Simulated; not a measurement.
**HfTaB4(001) (P6/mmm bulk, the cell from a database of computed structures, not from a measurement, 8 atomic planes (those closer than 0.6 Å count as one), 12 Å, B-terminated): images, spectra and barriers**

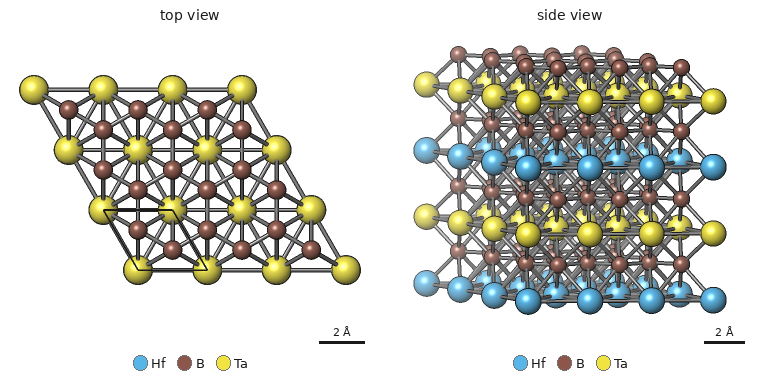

The relaxed structure from above and from the side.

These are results of an electronic-structure code, DFT PBEsol, scalar-relativistic, plane waves, PAW, not measurements. Cutoff 420 eV, 21 × 21 k-points, Gaussian smearing 0.1 eV, dipole correction. The slab is a cut without reconstruction beyond its cell, at the source's lattice constants, with its lower half held fixed and the rest relaxed. No spin polarisation. Spin–orbit coupling is left out; with Hf and Ta it can shift levels and gaps. The run warns that the functional's potential is rough in the thin density of the vacuum, where the tip is; weak contrasts and barriers may feel it.

Model: Tersoff–Hamann, s-wave tip, no tip–sample forces. Bias windows are sharp sums over the levels of the k mesh.

Input

```yaml
crystal:
  lattice:
    - [3.11413864, 0.0, 0.0]
    - [-1.55706932, 2.69692318, 0.0]
    - [0.0, 0.0, 31.806080798]
  atoms:
    - { symbol: Hf, position: [0.0, 0.0, 0.3144052882] }
    - { symbol: B, position: [0.3333333329, 0.6666666658, 0.3687842205] }
    - { symbol: B, position: [0.6666666671, 0.3333333329, 0.3687842205] }
    - { symbol: Ta, position: [0.0, 0.0, 0.4207973772] }
    - { symbol: B, position: [0.3333333329, 0.6666666658, 0.4728105339] }
    - { symbol: B, position: [0.6666666671, 0.3333333329, 0.4728105339] }
    - { symbol: Hf, position: [0.0, 0.0, 0.5266985031] }
    - { symbol: B, position: [0.3333333329, 0.6666666658, 0.5808553879] }
    - { symbol: B, position: [0.6666666671, 0.3333333329, 0.5808553879] }
    - { symbol: Ta, position: [0.0, 0.0, 0.6317220976] }
    - { symbol: B, position: [0.3333333329, 0.6666666658, 0.682422741] }
    - { symbol: B, position: [0.6666666671, 0.3333333329, 0.682422741] }
basis:
  ecutwfc: 420.0
  fft_grid_basis: typed
kpoints:
  mp_grid: { grid: [21, 21, 1] }
hamiltonian:
  xc: pbesol
scf:
  occupations: { method: gaussian, width: 0.1 }
output:
  forces: true
  eigenvalues: true
  band_densities:
    - { e_range: [-2.0, -1.0] }
    - { e_range: [-1.0, -0.5] }
    - { e_range: [-0.5, -0.25] }
    - { e_range: [-0.25, 0.0] }
    - { e_range: [0.0, 0.25] }
    - { e_range: [0.25, 0.5] }
    - { e_range: [0.5, 1.0] }
    - { e_range: [1.0, 1.5] }
  band_residual_tolerance: 1.0e-05
  write_potential: true
  elf: true
  write_density: true
  volumetric_format: npy
efield:
  axis: 3
  dipole_correction: true
  ramp_width: 0.04
checkpoint:
  read: start.run
  write: ck
  compress: false
  write_wavefunctions: false
  write_every: 100000
```

Launched as:

```sh
dft run input.yaml --threads 1 --pin off --max-ram 2211MiB --backend cpu --events-out ev --progress --plain --runs-dir out
```

Cost without the relaxation before it: 96 s on 1 thread of Intel(R) Xeon(R) Platinum 8488C (Sapphire Rapids), with other jobs on the host, peak memory 0.9 GiB.

## 1. One image

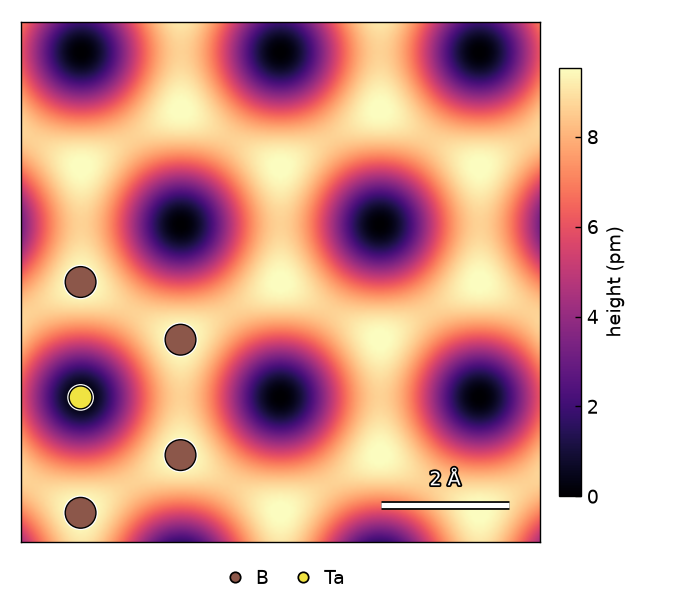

Constant-current image at a set point of 1.6 × 10⁻⁵ e/Å³ of this surface, sample bias +1.00 V. The atoms seen from above are drawn over one corner (deeper ones smaller).

Question: Assign the bright and dark features to the surface structure.

Answer: The brightest spots lie over the top B atoms; the darkest points are over the sites above the Ta atoms 1.6 Å below the top plane. The corrugation is 10 pm at a mean tip height of 3.5 Å. So weak a contrast (10 pm) depends on the k-mesh and on the tip.

## 2. Approach curves

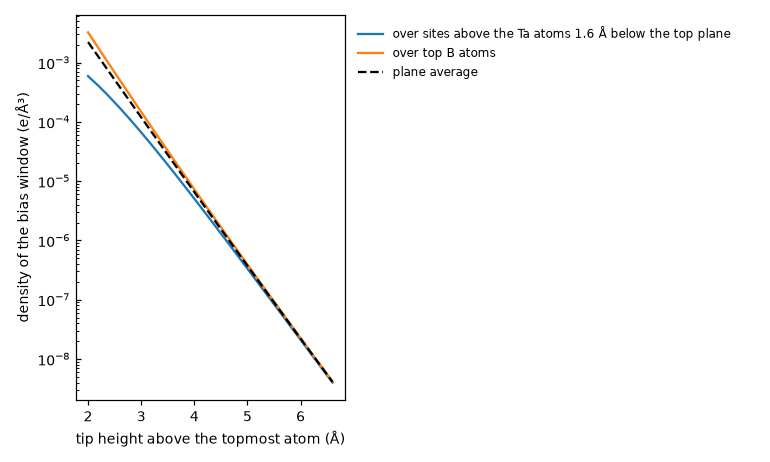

Approach curves over this surface at a sample bias of −1.00 V.

Question: Estimate the decay constant and the apparent barrier, and compare with the vacuum level, which the run puts 6.28 eV above zero bias.

Answer: Near 4 Å the plane average falls as exp(−2.89 z/Å), a factor of 18 per ångström, which gives an apparent barrier of 7.9 eV (0.952 eV Å² times the slope squared). The apparent barrier is above 6.28 eV. At 4 Å the 0.25 eV of states nearest the highest filled state carry 17 % of the density. The value exceeds even the 7.28 eV between the vacuum level and the deepest states of the window, so their depth alone doesn't explain it. States away from the zone centre decay faster, since their momentum along the surface adds to the barrier, and that may account for the rest.

## 3. States by depth

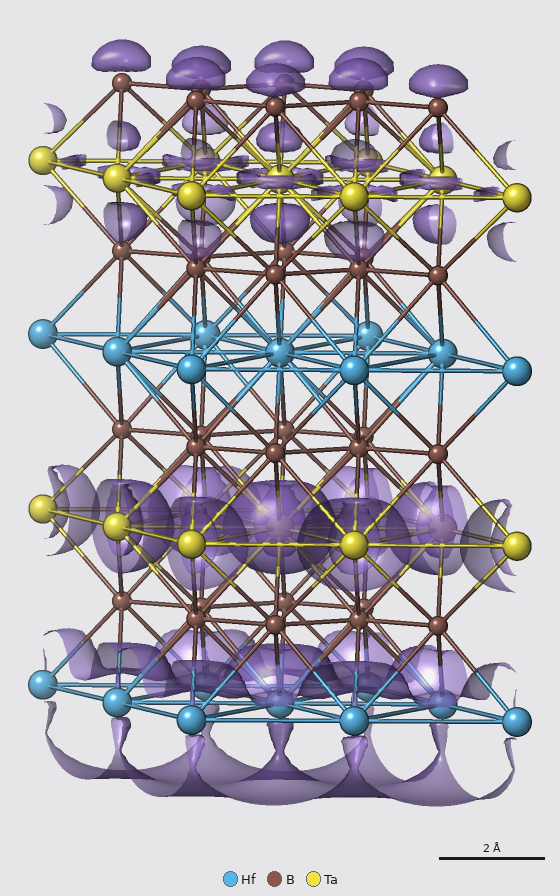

Density of all states between 0.00 and +0.25 eV (zero: the Fermi level) of this surface: purple isosurface at 8.4 × 10⁻³ e/Å³, seen from the side.

The picture shows the smooth PAW orbitals' density alone; the shares below count all of it.

Question: Where in the slab do these states sit?

Answer: The window holds 0.87 states per cell. Shares by plane (space cut midway between planes), top to bottom: B (2 atoms) 8 %, Ta 8 %, B (2 atoms) 6 %, Hf 7 %, B (2 atoms) 6 %, Ta 11 %, B (2 atoms) 8 %, Hf 47 %; the outer planes' shares include the vacuum, and density in a gap between layers is shared out between the planes on either side.
